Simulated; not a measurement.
Single-point calculation, with input and output: CH$_{4}$AlBrCl$_{2}$

System: CH$_{4}$AlBrCl$_{2}$.
Method: RKS PBE0-D4/def2-TZVPP.

The geometry is the reactant side of a reaction. The reaction was set up to form Al1–Br6 and Cl2–H5 and to break Al1–Cl2 and H5–Br6 (atoms counted from 1 in the order of the input); sticks are drawn by distance alone. The geometry comes from this level: PBE0-D4/def2-TZVP.

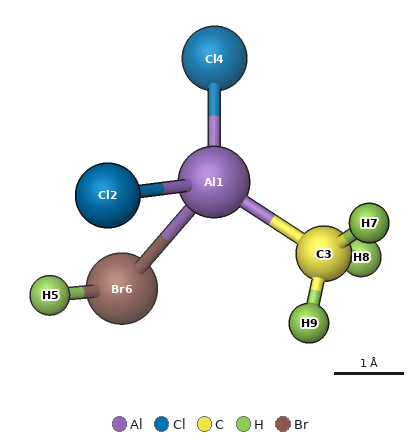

Fig. 1: The input geometry (ball-and-stick view, seen at a tilt; atoms are numbered from 1 in the order of the input). Sticks mark near contacts.

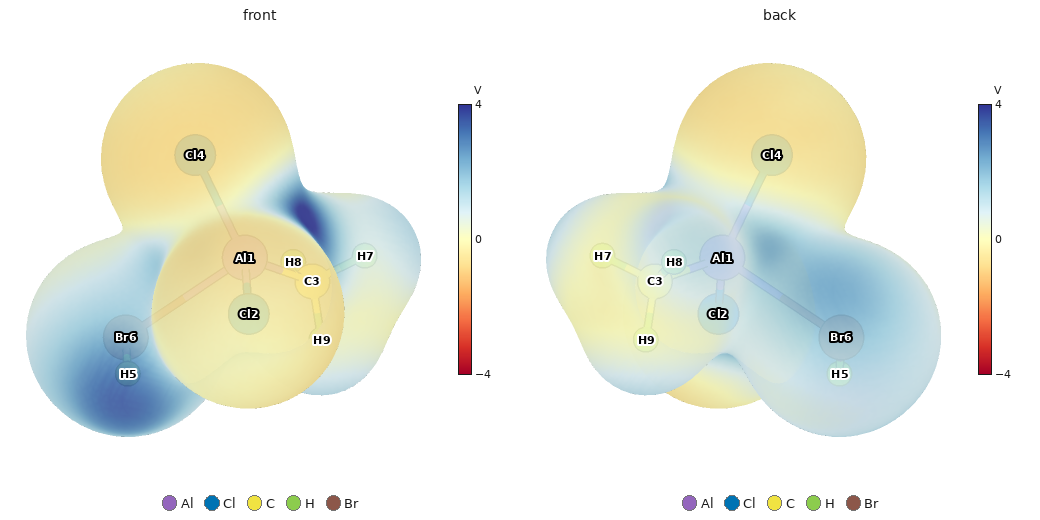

Fig. 2: The electrostatic potential painted on the density surface at 0.004 e/bohr³, seen at a tilt and from behind; the colour scale runs from red (negative) to blue (positive).

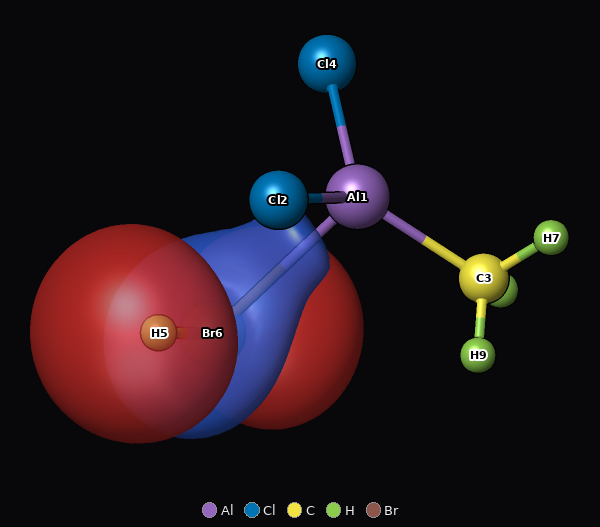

Fig. 3: One frontier orbital at ±0.1 Å⁻³ᐟ² (red and blue are the two phases), seen face on. The LUMO, at −1.13 eV. Its weight (Hirshfeld) is mainly on Br6 (50 %) and H5 (40 %).

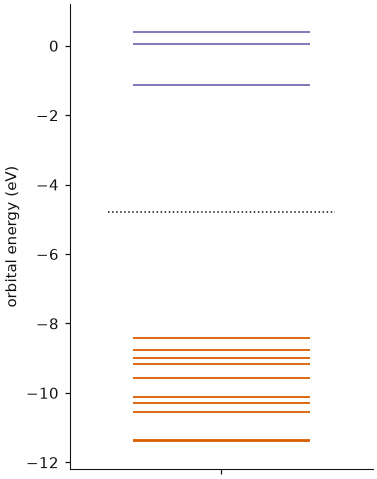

Fig. 4: Orbital energies near the frontier; the dotted line parts filled from empty levels, and levels within 0.02 eV of each other stand side by side. Highest filled −8.42 eV, lowest empty −1.13 eV, 7.29 eV apart.

The input and output of the run follow.

Input file:
```yaml
crystal:
  periodic: [false, false, false]
  atoms:
    - {symbol: Al, position_ang: [0.166661, 0.609650, 0.448533]}
    - {symbol: Cl, position_ang: [2.185013, 0.402137, 1.066061]}
    - {symbol: C, position_ang: [-0.324434, 0.287997, -1.392877]}
    - {symbol: Cl, position_ang: [-1.024848, 1.833658, 1.678704]}
    - {symbol: H, position_ang: [0.807065, -1.974906, 1.973405]}
    - {symbol: Br, position_ang: [-0.545327, -1.860399, 1.532989]}
    - {symbol: H, position_ang: [-0.080526, 1.161952, -2.004598]}
    - {symbol: H, position_ang: [-1.397501, 0.107237, -1.494450]}
    - {symbol: H, position_ang: [0.213897, -0.567325, -1.807767]}
basis:
  gaussian: {orbitals: def2-TZVPP}
hamiltonian: {xc: pbe0, dispersion: d4}
output: {orbitals: {seedname: orbitals}}
```

Run as:
```bash
dft run in.yaml --threads 8 --pin off --events-out ev --progress --plain --max-ram 19148MiB
```

Output:
```
Functional definition: PBE0
  name "PBE0"
  cite "Adamo & Barone, J. Chem. Phys. 110, 6158 (1999) doi:10.1063/1.478522"
  cite "Perdew, Burke & Ernzerhof, Phys. Rev. Lett. 77, 3865 (1996) doi:10.1103/PhysRevLett.77.3865"
  parent pbe
  parameter a = 0.25
  parameter kappa = 0.804
  parameter beta = 0.06672455060314922
  exchange = (1 - a)*pbe_x(kappa = kappa, mu = beta*pi^2/3) + a*exact_x
  correlation = pbe_c(beta = beta)
1779 factors; their error is unknown
mean field evaluation 1: about -102768.9853 eV, gradient 5.4e1 eV
mean field evaluation 2: about -102766.2571 eV, gradient 5.8e1 eV
mean field evaluation 4: about -102775.5369 eV, gradient 2.8e0 eV
mean field evaluation 8: about -102775.5516 eV, gradient 2.2e-2 eV
mean field evaluation 16: about -102776.0553 eV, gradient 8.3e-5 eV
mean field -102776.05531511 eV, -3776.9503687180 hartree, gradient 8.3e-5 eV, S^2 0.000000; 0 other end points of the search recorded, 0 dependent functions left out
reference -102776.05534849 eV, -3776.9503699445 hartree; 46, 46 occupied and 215, 215 virtual orbitals, 1779 factors
Total energy: -102776.29202814 eV, -3776.9590677612 hartree
```

Key numbers:

- outcome: converged
- total energy: −102776.2920 eV
- mean-field energy: −102776.0553 eV
- dispersion energy: −0.2367 eV
- SCF solution under orbital rotations: stable
- HOMO: −8.42 eV
- LUMO: −1.13 eV
- hardware: 8 threads of Arm Neoverse V1, 23 GiB of memory available, shared host
- wall time: 3.2 s (CPU time 22 s)
- peak memory: 1.1 GiB
